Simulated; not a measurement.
# FeI₂: density of states by spin

FeI₂ in the trigonal space group P3̄m1, a = 4.040 Å and c = 6.750 Å. Calculated with the LDA functional (a plane-wave cutoff of 420 eV and 12 × 12 × 4 k-points); the density of states was taken on 12 × 12 × 6 k-points. Moments: I 0.2 μB and Fe 3.4 μB, all in one direction; whether another order lies lower isn't shown here. The curves are smoothed (Gaussian, σ = 0.1 eV).

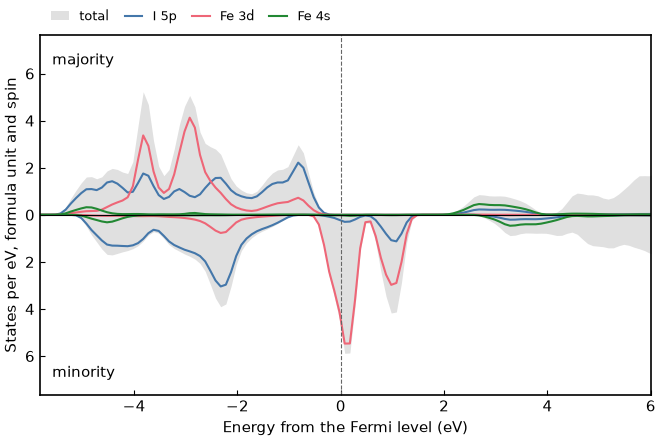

The net spin moment, the surplus of filled majority states, is 4.00 μB per formula unit. Only minority states cross the Fermi level; the other spin has a gap of about 2.6 eV there, so the calculation gives a half-metal. Averaged over filled and empty states, the Fe 3d states of the two spins are centred at −3.0 and 0.0 eV, an exchange splitting of 3.0 eV. A measurement may find a gap here, which a calculation loses easily through its functional, its magnetic order or a cell that keeps atoms alike.

The run has no spin–orbit coupling, which matters for I.

The run (SCF, fields at the nuclei and DOS, LDA, spin-polarised, FeI2, 3 atoms, k-mesh 12×12×4, cutoff 420 eV, dense mesh 12×12×6) took 9.4 s on 8 threads of Arm Neoverse V1, shared host.
